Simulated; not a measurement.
# Charge state −1 of Mg_i (4-fold void) in MgH2 (P4_2/mnm)

Wanted: the geometry of Mg_i (4-fold void) at charge −1 in MgH2 (P4_2/mnm), and the states that it brings. We take a cell of 96 host atoms with 1 Mg put in.

Calculated with an electronic-structure code; plane-wave PAW DFT, PBE and PBEsol; relaxation and single points of a defect supercell at fixed charge in a uniform background.

### Step 1. The starting structure

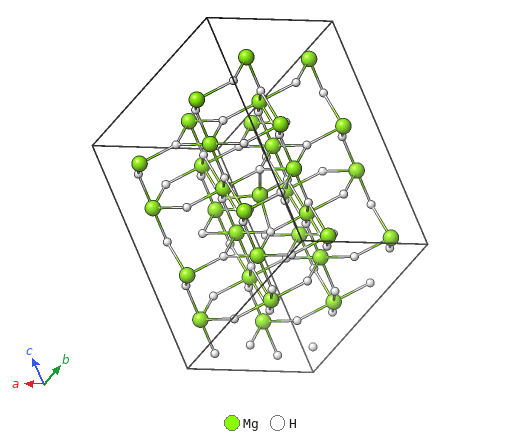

The starting structure, seen slightly off an axis (magnesium green, hydrogen white). Bonds to atoms that aren't drawn are left out.

The cell holds 97 atoms: 33 Mg and 64 H. Its edges and angles: a = 10.858 Å, b = 10.858 Å, c = 12.774 Å, α = 54.0°, β = 54.0°, γ = 72.1°. It derives from MgH2 (space group P4_2/mnm). Nearest the centre at fractional (0.438, 0.688, 0.562): Mg97 at 0.00 Å, H44 at 1.80 Å, H93 at 1.80 Å, H42 at 1.80 Å, H83 at 1.80 Å, Mg85 at 2.38 Å, Mg40 at 2.38 Å, Mg26 at 2.38 Å. The cell carries charge −1.

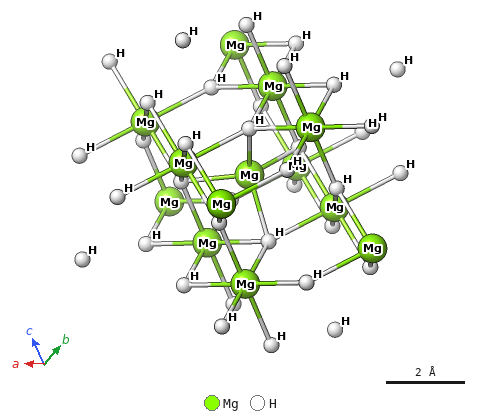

The atoms within 5 Å of the centre. Bonds to atoms that aren't drawn are left out.

The host's dielectric constants go in as inputs: (3.95, 3.95, 4.00) for the electrons alone, (11.34, 11.34, 8.61) with the ions, computed on the host (DFPT, PBE).

The cell's shortest repeat is 10.9 Å.

The total moment is held at 1 μB.

### Step 2. Relaxing the atoms, PBE

Each atom starts 0.05 Å or so off its site in a random direction: a symmetric start keeps its symmetry, and would miss off-centre moves and Jahn–Teller distortions. Forces are taken at the zone centre alone. The cell holds 1 electron more than the neutral one, with a uniform background that keeps it neutral on the whole. The electron count is odd, so at least one spin is unpaired; this run locks the moment at 1 μB.

File qm1_M1.relax/input.yaml:

```yaml
crystal:
  lattice:
    - [0.0, 9.03249264, 6.02609445]
    - [9.03249264, 0.0, 6.02609445]
    - [9.03249264, 9.03249264, 0.0]
  atoms:
    - { symbol: Mg, position: [0.125, 0.125, 0.125] }
    - { symbol: Mg, position: [0.375, 0.375, 0.375] }
[... 4 atom lines left out ...]
    - { symbol: H, position: [0.22282828, 0.02717172, 0.375] }
[... 6 atom lines left out ...]
    - { symbol: Mg, position: [0.375, 0.375, 0.875] }
[... 1 atom line left out ...]
    - { symbol: Mg, position: [0.25, 0.25, 0.75] }
[... 3 atom lines left out ...]
    - { symbol: H, position: [0.47282828, 0.27717172, 0.625] }
    - { symbol: H, position: [0.0, 0.0, 0.65217172] }
    - { symbol: H, position: [0.25, 0.25, 0.90217172] }
[... 1 atom line left out ...]
    - { symbol: H, position: [0.27717172, 0.47282828, 0.625] }
[... 1 atom line left out ...]
    - { symbol: Mg, position: [0.375, 0.875, 0.375] }
    - { symbol: Mg, position: [0.0, 0.5, 0.0] }
[... 4 atom lines left out ...]
    - { symbol: H, position: [0.47282828, 0.77717172, 0.125] }
[... 1 atom line left out ...]
    - { symbol: H, position: [0.25, 0.75, 0.40217172] }
[... 2 atom lines left out ...]
    - { symbol: Mg, position: [0.125, 0.625, 0.625] }
[... 2 atom lines left out ...]
    - { symbol: Mg, position: [0.25, 0.75, 0.75] }
    - { symbol: H, position: [0.0, 0.5, 0.84782828] }
    - { symbol: H, position: [0.25, 0.75, 0.59782828] }
    - { symbol: H, position: [0.22282828, 0.52717172, 0.875] }
    - { symbol: H, position: [0.47282828, 0.77717172, 0.625] }
[... 1 atom line left out ...]
    - { symbol: H, position: [0.25, 0.75, 0.90217172] }
    - { symbol: H, position: [0.02717172, 0.72282828, 0.875] }
    - { symbol: H, position: [0.27717172, 0.97282828, 0.625] }
    - { symbol: Mg, position: [0.625, 0.125, 0.125] }
[... 3 atom lines left out ...]
    - { symbol: H, position: [0.5, 0.0, 0.34782828] }
[... 1 atom line left out ...]
    - { symbol: H, position: [0.72282828, 0.02717172, 0.375] }
[... 1 atom line left out ...]
    - { symbol: H, position: [0.5, 0.0, 0.15217172] }
[... 5 atom lines left out ...]
    - { symbol: Mg, position: [0.5, 0.0, 0.5] }
[... 2 atom lines left out ...]
    - { symbol: H, position: [0.75, 0.25, 0.59782828] }
[... 2 atom lines left out ...]
    - { symbol: H, position: [0.5, 0.0, 0.65217172] }
[... 1 atom line left out ...]
    - { symbol: H, position: [0.52717172, 0.22282828, 0.875] }
    - { symbol: H, position: [0.77717172, 0.47282828, 0.625] }
[... 1 atom line left out ...]
    - { symbol: Mg, position: [0.875, 0.875, 0.375] }
[... 1 atom line left out ...]
    - { symbol: Mg, position: [0.75, 0.75, 0.25] }
    - { symbol: H, position: [0.5, 0.5, 0.34782828] }
    - { symbol: H, position: [0.75, 0.75, 0.09782828] }
    - { symbol: H, position: [0.72282828, 0.52717172, 0.375] }
[... 2 atom lines left out ...]
    - { symbol: H, position: [0.75, 0.75, 0.40217172] }
    - { symbol: H, position: [0.52717172, 0.72282828, 0.375] }
    - { symbol: H, position: [0.77717172, 0.97282828, 0.125] }
    - { symbol: Mg, position: [0.625, 0.625, 0.625] }
[... 1 atom line left out ...]
    - { symbol: Mg, position: [0.5, 0.5, 0.5] }
[... 1 atom line left out ...]
    - { symbol: H, position: [0.5, 0.5, 0.84782828] }
    - { symbol: H, position: [0.75, 0.75, 0.59782828] }
[... 1 atom line left out ...]
    - { symbol: H, position: [0.97282828, 0.77717172, 0.625] }
    - { symbol: H, position: [0.5, 0.5, 0.65217172] }
[... 1 atom line left out ...]
    - { symbol: H, position: [0.52717172, 0.72282828, 0.875] }
[... 1 atom line left out ...]
    - { symbol: Mg, position: [0.4375, 0.6875, 0.5625] }
  host:
    repeats: [2, 2, 2]
    atoms:
      - { symbol: Mg, position: [0.25, 0.25, 0.25] }
      - { symbol: Mg, position: [0.75, 0.75, 0.75] }
      # ... 10 more atoms of the perfect host
total_charge: -1
basis:
  ecutwfc: 420
  xc_grid: 2
hamiltonian:
  xc: pbe
kpoints:
  mp_grid: { grid: [1, 1, 1] }
magnetization:
  spin_polarized: true
  initial_magnetization: 1
  spin_locking: { lock_magnetization: hard }
scf:
  occupations: { method: fixed }
  max_iter: 60
output:
  forces: true
  charged_corrections:
    epsilon: [3.95, 3.95, 4.0]
    static_epsilon: [11.34, 11.34, 8.61]
    defect_position: [0.4375, 0.6875, 0.5625]
relax:
  f_tol: 0.02
  max_steps: 80
  random_displacement: { amplitude: 0.05, seed: 228 }
checkpoint:
  write: "../qm1_M1.relax.run"
  compress: false
  write_wavefunctions: true
  write_every: 100000
```

Started as:

```
dft run input.yaml --threads 4 --pin off --max-ram 6594MiB --backend cpu --events-out ev --progress --plain --runs-dir out
```

Numbers of over 12 decimals in the logs are rounded to 6 here.

Output:

```text
[... repeated set-up lines and file paths are left out, and long positions are rounded to six places ...]
Engine: dft, aarch64-unknown-linux-gnu
Pseudopotentials: kind: paw
Pseudopotential: Mg, paw, valence charge 10, recommended cutoff 420 eV (normal), Mg.paw
Pseudopotential: H, paw, valence charge 1, recommended cutoff 420 eV (normal), H.paw
Functional definition: PBE
  parameter kappa = 0.804
  parameter beta = 0.066725
  exchange = pbe_x(kappa = kappa, mu = beta*pi^2/3)
  correlation = pbe_c(beta = beta)
Crystal: 97 atoms, lattice volume = 983.289 Å³
Basis set: ecut = 420 eV, 19225 PW (Γ), exchange–correlation on 150×150×180 points (8 copies of the dense FFT grid, shifted against one another)
Bands: 295, of which v1, the nominal top of the filled ones, is band 198 counted from 1 (197 counted from 0)
Symmetry: 1 space group operations
k-points: 1
Non-local potential: Mg, projectors of the file, l = 0: 3, l = 1: 2, l = 2: 1
Non-local potential: H, projectors of the file, l = 0: 2, l = 1: 1
PAW form: soft (Blöchl's): semilocal exchange-correlation on the pseudo side does not see the compensation charge
PAW one-centre angular grid: Mg, 110 points (default); XC on 64 Gauss nodes
PAW one-centre angular grid: H, 110 points (default); XC on 64 Gauss nodes
Initial density: superposition of atomic densities (chi_scale 0.1, normalization cell, long waves kept (reshape's long-wave potential 0.02 eV rms))
Starting moments: Σ|m| = 1 μB on 97 of 97 sites
Initial wavefunctions: pseudopotential atomic-orbital guess
Functional: x = pbe(κ = 0.804, μ = 0.219515), c = pbe(β = 0.066725)
SCF iter   1: F=—  HF=-64529.140179 eV  |F-HF|=—  |Δ(HF+E_count)|=         —  Δρ=4.23e-2 (↑4.20e-2 ↓4.23e-2)  dr2=6.29e1  dr2_m=1.15e-2  M=1.000 μB ∫|m|=1.010 μB  β_m=0.30  ethr=3.10e-3  ⟨swp⟩=5.0  Hψ=1638  notcnv=0  defer=188
preconditioner: auto → Resta (q_TF=auto, 2.344 Å⁻¹)  ε∞=2.4  [insulator: Δε(μ)=0.011 eV  Ē_g=11.557 eV  n_scr=208 (ndim 8)  ℏωp=13.6 eV  f_vac=0.000  ε∞_Penn≈2.4]
spin=Collinear: Resta preconditioning applied to the charge; magnetization (m = ρ↑ − ρ↓) channel mixes plain (no charge-response kernel on spin).
SCF iter   2: F=—  HF=-64516.797666 eV  |F-HF|=—  |Δ(HF+E_count)|=    1.23e1  Δρ=2.84e-2 (↑2.81e-2 ↓2.84e-2)  dr2=2.96e1  dr2_m=1.72e-2  M=1.000 μB ∫|m|=1.247 μB  β_m=0.61  ethr=3.10e-3  ⟨swp⟩=3.0  Hψ=748  notcnv=0  defer=187
SCF iter   3: F=—  HF=-64507.271224 eV  |F-HF|=—  |Δ(HF+E_count)|=    9.53e0  Δρ=4.99e-3 (↑4.99e-3 ↓4.68e-3)  dr2=3.37e0  dr2_m=7.09e-3  M=1.000 μB ∫|m|=1.775 μB  β_m=0.53  ethr=3.10e-3  ⟨swp⟩=3.0  Hψ=865  notcnv=0  defer=187
SCF iter   4: F=—  HF=-64506.630888 eV  |F-HF|=—  |Δ(HF+E_count)|=   6.40e-1  Δρ=3.34e-3 (↑3.34e-3 ↓3.19e-3)  dr2=8.46e-1  dr2_m=5.76e-3  M=1.000 μB ∫|m|=2.114 μB  β_m=0.76  ethr=8.54e-4  ⟨swp⟩=2.5  Hψ=577  notcnv=0  defer=190
SCF iter   5: F=—  HF=-64506.563187 eV  |F-HF|=—  |Δ(HF+E_count)|=   6.77e-2  Δρ=1.07e-3 (↑1.07e-3 ↓8.67e-4)  dr2=7.62e-2  dr2_m=2.28e-3  M=1.000 μB ∫|m|=2.301 μB  β_m=0.73  ethr=2.14e-4  ⟨swp⟩=4.5  Hψ=855  notcnv=0  defer=191
SCF iter   6: F=—  HF=-64506.566273 eV  |F-HF|=—  |Δ(HF+E_count)|=   3.09e-3  Δρ=5.54e-4 (↑3.78e-4 ↓5.54e-4)  dr2=1.28e-2  dr2_m=8.04e-4  M=1.000 μB ∫|m|=2.423 μB  β_m=0.74  ethr=1.93e-5  ⟨swp⟩=4.5  Hψ=653  notcnv=0  defer=191
SCF iter   7: F=—  HF=-64506.571052 eV  |F-HF|=—  |Δ(HF+E_count)|=   4.78e-3  Δρ=2.53e-4 (↑2.53e-4 ↓2.20e-4)  dr2=2.05e-3  dr2_m=3.16e-4  M=1.000 μB ∫|m|=2.450 μB  β_m=0.82  ethr=3.24e-6  ⟨swp⟩=4.0  Hψ=550  notcnv=0  defer=191
SCF iter   8: F=—  HF=-64506.573310 eV  |F-HF|=—  |Δ(HF+E_count)|=   2.26e-3  Δρ=1.77e-4 (↑1.77e-4 ↓1.39e-4)  dr2=7.05e-4  dr2_m=1.63e-4  M=1.000 μB ∫|m|=2.480 μB  β_m=0.91  ethr=5.18e-7  ⟨swp⟩=3.0  Hψ=926  notcnv=0  defer=191
SCF iter   9: F=—  HF=-64506.575176 eV  |F-HF|=—  |Δ(HF+E_count)|=   1.87e-3  Δρ=1.25e-4 (↑1.25e-4 ↓9.18e-5)  dr2=4.67e-4  dr2_m=7.65e-5  M=1.000 μB ∫|m|=2.508 μB  β_m=0.95  ethr=1.78e-7  ⟨swp⟩=4.0  Hψ=943  notcnv=0  defer=191
SCF iter  10: F=—  HF=-64506.576131 eV  |F-HF|=—  |Δ(HF+E_count)|=   9.55e-4  Δρ=4.67e-5 (↑4.67e-5 ↓4.65e-5)  dr2=1.44e-4  dr2_m=9.46e-6  M=1.000 μB ∫|m|=2.529 μB  β_m=0.98  ethr=1.18e-7  ⟨swp⟩=4.0  Hψ=944  notcnv=0  defer=191
SCF iter  11: F=—  HF=-64506.576190 eV  |F-HF|=—  |Δ(HF+E_count)|=   5.87e-5  Δρ=2.15e-5 (↑2.15e-5 ↓1.96e-5)  dr2=2.68e-5  dr2_m=2.27e-6  M=1.000 μB ∫|m|=2.527 μB  β_m=0.98  ethr=3.66e-8  ⟨swp⟩=3.0  Hψ=739  notcnv=0  defer=191
SCF iter  12: F=—  HF=-64506.576208 eV  |F-HF|=—  |Δ(HF+E_count)|=   1.79e-5  Δρ=8.31e-6 (↑7.54e-6 ↓8.31e-6)  dr2=2.90e-6  dr2_m=3.81e-7  M=1.000 μB ∫|m|=2.526 μB  β_m=0.96  ethr=2.53e-9  ⟨swp⟩=5.5  Hψ=1523  notcnv=0
SCF iter  13: F=—  HF=-64506.576211 eV  |F-HF|=—  |Δ(HF+E_count)|=   3.71e-6  Δρ=4.17e-6 (↑4.17e-6 ↓3.52e-6)  dr2=6.54e-7  dr2_m=9.43e-8  M=1.000 μB ∫|m|=2.526 μB  β_m=0.96  ethr=7.34e-10  ⟨swp⟩=5.0  Hψ=1457  notcnv=0
SCF iter  14: F=-64506.576212 eV  HF=-64506.576212 eV  |F-HF|=3.07e-8  |Δ(HF+E_count)|=   9.10e-7  Δρ=1.96e-6 (↑1.18e-6 ↓1.96e-6)  dr2=9.64e-8  dr2_m=1.55e-8  M=1.000 μB ∫|m|=2.526 μB  ethr=1.65e-10  ⟨swp⟩=4.0  Hψ=1391  notcnv=0
SCF 1 converged in 14 iterations: F = -64506.576212 eV  dr2 = 9.64e-8
  greatest PAW one-centre occupation: 1.000 electrons in one spin orbital (limit 2), on the Mg atom at site 96 (counted from 0), in its partial waves of l = 1
relax step   1: F+E_penalty+E_count = -64506.57621225 eV  Δ(F+E_penalty+E_count) = +0.000e0 eV  max|allowed force component| = 3.261e0 eV/Å  Δτ_max = 0.0000 Å  (14 SCF iters, dr2 threshold 1.00e-5 eV, accepted)
[... the SCF cycles and remarks between the steps are left out from here to the last step ...]
relax step   2: F+E_penalty+E_count = -64508.81157745 eV  Δ(F+E_penalty+E_count) = -2.235e0 eV  max|allowed force component| = 1.432e0 eV/Å  Δτ_max = 0.1958 Å  (9 SCF iters, dr2 threshold 1.00e-4 eV, accepted)
relax step   3: F+E_penalty+E_count = -64509.45745278 eV  Δ(F+E_penalty+E_count) = -6.459e-1 eV  max|allowed force component| = 2.508e-1 eV/Å  Δτ_max = 0.1983 Å  (8 SCF iters, dr2 threshold 1.00e-4 eV, accepted)
relax step   4: F+E_penalty+E_count = -64509.57866204 eV  Δ(F+E_penalty+E_count) = -1.212e-1 eV  max|allowed force component| = 2.680e-1 eV/Å  Δτ_max = 0.2000 Å  (9 SCF iters, dr2 threshold 3.93e-6 eV, accepted)
relax step   5: F+E_penalty+E_count = -64509.67318236 eV  Δ(F+E_penalty+E_count) = -9.452e-2 eV  max|allowed force component| = 2.424e-1 eV/Å  Δτ_max = 0.2000 Å  (8 SCF iters, dr2 threshold 4.49e-6 eV, accepted)
relax step   6: F+E_penalty+E_count = -64509.73169137 eV  Δ(F+E_penalty+E_count) = -5.851e-2 eV  max|allowed force component| = 9.760e-2 eV/Å  Δτ_max = 0.1931 Å  (6 SCF iters, dr2 threshold 4.80e-5 eV, accepted)
relax step   7: F+E_penalty+E_count = -64509.75582634 eV  Δ(F+E_penalty+E_count) = -2.413e-2 eV  max|allowed force component| = 4.255e-2 eV/Å  Δτ_max = 0.0889 Å  (8 SCF iters, dr2 threshold 1.54e-6 eV, accepted)
SCF iter   1: F=—  HF=-64509.758532 eV  |F-HF|=—  |Δ(HF+E_count)|=         —  Δρ=4.32e-4 (↑4.32e-4 ↓4.31e-4)  dr2=4.56e-3  dr2_m=1.32e-5  M=1.000 μB ∫|m|=1.169 μB  β_m=0.30  ethr=9.91e-6  ⟨swp⟩=6.0  Hψ=875  notcnv=0  defer=191
SCF iter   2: F=—  HF=-64509.758151 eV  |F-HF|=—  |Δ(HF+E_count)|=   3.81e-4  Δρ=3.09e-4 (↑3.06e-4 ↓3.09e-4)  dr2=2.39e-3  dr2_m=9.06e-6  M=1.000 μB ∫|m|=1.169 μB  β_m=0.65  ethr=1.15e-6  ⟨swp⟩=1.0  Hψ=606  notcnv=0  defer=191
SCF iter   3: F=—  HF=-64509.757814 eV  |F-HF|=—  |Δ(HF+E_count)|=   3.37e-4  Δρ=3.35e-5 (↑2.04e-5 ↓3.35e-5)  dr2=2.29e-5  dr2_m=1.50e-6  M=1.000 μB ∫|m|=1.171 μB  β_m=0.82  ethr=6.05e-7  ⟨swp⟩=2.0  Hψ=721  notcnv=0  defer=191
SCF iter   4: F=—  HF=-64509.758174 eV  |F-HF|=—  |Δ(HF+E_count)|=   3.59e-4  Δρ=1.89e-5 (↑4.32e-6 ↓1.89e-5)  dr2=6.82e-6  dr2_m=6.85e-7  M=1.000 μB ∫|m|=1.171 μB  β_m=0.91  ethr=5.80e-9  ⟨swp⟩=2.0  Hψ=534  notcnv=0  defer=187
SCF iter   5: F=—  HF=-64509.758184 eV  |F-HF|=—  |Δ(HF+E_count)|=   1.01e-5  Δρ=8.80e-6 (↑1.93e-6 ↓8.80e-6)  dr2=1.42e-6  dr2_m=1.50e-7  M=1.000 μB ∫|m|=1.172 μB  β_m=0.96  ethr=1.73e-9  ⟨swp⟩=2.5  Hψ=715  notcnv=0  defer=187
SCF iter   6: F=—  HF=-64509.758187 eV  |F-HF|=—  |Δ(HF+E_count)|=   2.72e-6  Δρ=2.16e-6 (↑1.30e-6 ↓2.16e-6)  dr2=1.74e-7  dr2_m=6.37e-9  M=1.000 μB ∫|m|=1.173 μB  β_m=0.95  ethr=3.60e-10  ⟨swp⟩=2.5  Hψ=795  notcnv=0  defer=187
SCF iter   7: F=-64509.758187 eV  HF=-64509.758187 eV  |F-HF|=1.46e-9  |Δ(HF+E_count)|=   9.28e-8  Δρ=5.10e-7 (↑3.61e-7 ↓5.10e-7)  dr2=1.07e-8  dr2_m=2.94e-10  M=1.000 μB ∫|m|=1.173 μB  ethr=2.53e-11  ⟨swp⟩=4.0  Hψ=1518  notcnv=0
SCF 8 converged in 7 iterations: F = -64509.758187 eV  dr2 = 1.07e-8
relax step   8: F+E_penalty+E_count = -64509.75818667 eV  Δ(F+E_penalty+E_count) = -2.360e-3 eV  max|allowed force component| = 8.138e-3 eV/Å  Δτ_max = 0.0240 Å  (7 SCF iters, accepted)
NSCF: frozen V_eff on 1 k-points
the band table was solved once a step of the walk had ended and its energy, with any forces and stress, was formed, with the checks that follow a solve (2645 applications of the Hamiltonian). They found nothing against the state; [...]
SCF converged after 7 iterations
Stability checked in part: among states of this total moment the steps that led to this state did not find it unstable. No probe was made; neither looks for a lower state of another moment (fixed_total_moment; see scf.lower_state_search)
Magnetization: 1.0000 μB (198.0000 up, 197.0000 down)
Absolute magnetization: 1.1730 μB (∫|ρ↑−ρ↓|, with the PAW one-centre terms)
Spin contamination: 0.0010 ħ² per cell (⟨S²⟩ above its minimum at these occupations)
Per-site moments (μB) at R_I (Å): [(0.000786946, 0.794344), (0.000807737, 0.787071), (0.00699062, 0.796615), [... 94 left out ...]
Free energy (F): -64509.758187 eV
Harris-Foulkes:  -64509.758187 eV  (|F-HF|=1.46e-9)
Internal energy: -64509.758187 eV  (E = F + TS)
E sigma→0 (E₀):  -64509.758187 eV
Fermi energy:    5.679881 (↑ 5.674203, ↓ 5.679881) eV
--- Per-component energies (eV) ---
  E_band       = -12307.058781
  E_kinetic    = 3415.772194
  E_local      = -56719.239752  (includes V_loc(G=0)·N_el)
  E_nonlocal   = 3239.110707
  E_hartree    = 20362.561972
  E_xc         = -1560.417292
  E_vxc        = -2014.690065  (∫ρ·V_xc dr)
  E_paw        = -9676.542554  (= ΣΔE_a)
  E_vpaw       = -953.055523  (= ΣTr[D̂ρ^β])
  E_aug_tail   = -0.081919  (compensation charges beyond the density's cutoff)
  E_ewald      = -23570.921542
  E_smearing   = -0.000000  (= −TS)
  E_closure    = 0.000000  (closes the sum)
  E_deformation_potential = -10.196650  (in the stress; not in F)
  Σ components = -64509.758187   (vs F -64509.758187, Δ=0.00e0)
--- Forces (eV/Å), atoms counted from 1 ---
  atom   1  Mg     0.00083624    -0.00098542    -0.00196887
  atom   2  Mg    -0.00045823    -0.00087756    -0.00361882
  [... 23 atoms left out ...]
  atom  26  Mg     0.00138926     0.00297588    -0.00493478
  [... 13 atoms left out ...]
  atom  40  Mg     0.00060593    -0.00077417    -0.00306724
  [... 1 atom left out ...]
  atom  42  H     -0.00405563    -0.00461480     0.00582093
  atom  43  H      0.00002929    -0.00096463     0.00495335
  atom  44  H     -0.00440785    -0.00250450    -0.00277431
  [... 38 atoms left out ...]
  atom  83  H      0.00452458     0.00247990    -0.00255789
  [... 1 atom left out ...]
  atom  85  Mg    -0.00140557    -0.00364473    -0.00358729
  [... 1 atom left out ...]
  atom  87  Mg    -0.00018938     0.00008029    -0.00379968
  [... 5 atoms left out ...]
  atom  93  H      0.00494119     0.00519852     0.00469764
  [... 3 atoms left out ...]
  atom  97  Mg    -0.00078142     0.00081560    -0.00294999
  max |Σ_I F_I| component: 1.98e-4 eV/Å
--- Charged-cell corrections in eV (Makov–Payne, q = -1.000 e, ε = [11.340, 11.340, 8.610]) ---
  F (periodic)     = -64509.758187  (uncorrected; the corrections below are reported, never added to it)
  E_corr1          = +0.202141  (monopole, q²α_M/2ε̄L, of the cell on which ε is isotropic)
  F Makov-Payne    = -64509.556046  (F + E_corr1; no measured alignment; for a localised charge, not one spread in a band: unchecked)
  no potential alignment in this run, which stands beside a crystal: run the host's input off dft write-host-input, and read the two finished runs by dft place-levels (neither reads a slab, a wire or a sheet, whose cell leaves a vacuum)
--- Band table (eV) ---
  k-point 0 ↑: bands = ["-71.7387", "-71.7377", "-71.6482", "-71.6367", [... 287 left out ...] "12.9148", "12.9548", "12.9707", "12.9738"]
  k-point 0 ↓: bands = ["-71.7369", "-71.7358", "-71.6469", "-71.6254", [... 287 left out ...] "12.9451", "12.9843", "13.0151", "13.0233"]
--- Relaxed structure (8 steps of the walk, 8 accepted, 0 SCFs on fresh bases) ---
  F+E_penalty+E_count = -64509.75818667 eV   max|allowed force component| = 8.138e-3 eV/Å
  atoms:
    - { symbol: Mg, position: [0.123594, 0.125944, 0.126811] }
    - { symbol: Mg, position: [0.371868, 0.374896, 0.373115] }
    [... 23 atoms left out ...]
    - { symbol: Mg, position: [0.357762, 0.892878, 0.337910] }
    [... 13 atoms left out ...]
    - { symbol: Mg, position: [0.231715, 0.755596, 0.767537] }
    [... 1 atom left out ...]
    - { symbol: H, position: [0.274898, 0.749751, 0.588345] }
    - { symbol: H, position: [0.221800, 0.529857, 0.873577] }
    - { symbol: H, position: [0.473046, 0.775487, 0.642833] }
    [... 38 atoms left out ...]
    - { symbol: H, position: [0.526503, 0.722004, 0.358859] }
    [... 1 atom left out ...]
    - { symbol: Mg, position: [0.643935, 0.606720, 0.661456] }
    [... 1 atom left out ...]
    - { symbol: Mg, position: [0.506719, 0.480643, 0.495449] }
    [... 5 atoms left out ...]
    - { symbol: H, position: [0.500879, 0.523964, 0.637185] }
    [... 3 atoms left out ...]
    - { symbol: Mg, position: [0.498217, 0.747339, 0.502304] }
```

Elapsed: 95 s, on 4 threads of Arm Neoverse V2, shared host; peak memory 1.9 GiB.

(Continued in part 2 of 2.)

[Logs are printed without paths, hosts, clocks, repeated set-up lines and the standing remarks that a program may print on its own settings, such as how far it seeks lower states.]

[Hosts, paths, dates, database ids (printed as entryN), source tags and the programs' standing remarks are cut or masked in the printed files.]

[A defect's name tells the site on which it was built; relaxed atoms can leave that site.]

[For some hosts the program warned that the k-mesh of the response run may be too coarse for force constants and the static dielectric constant; such warnings are not shown here.]
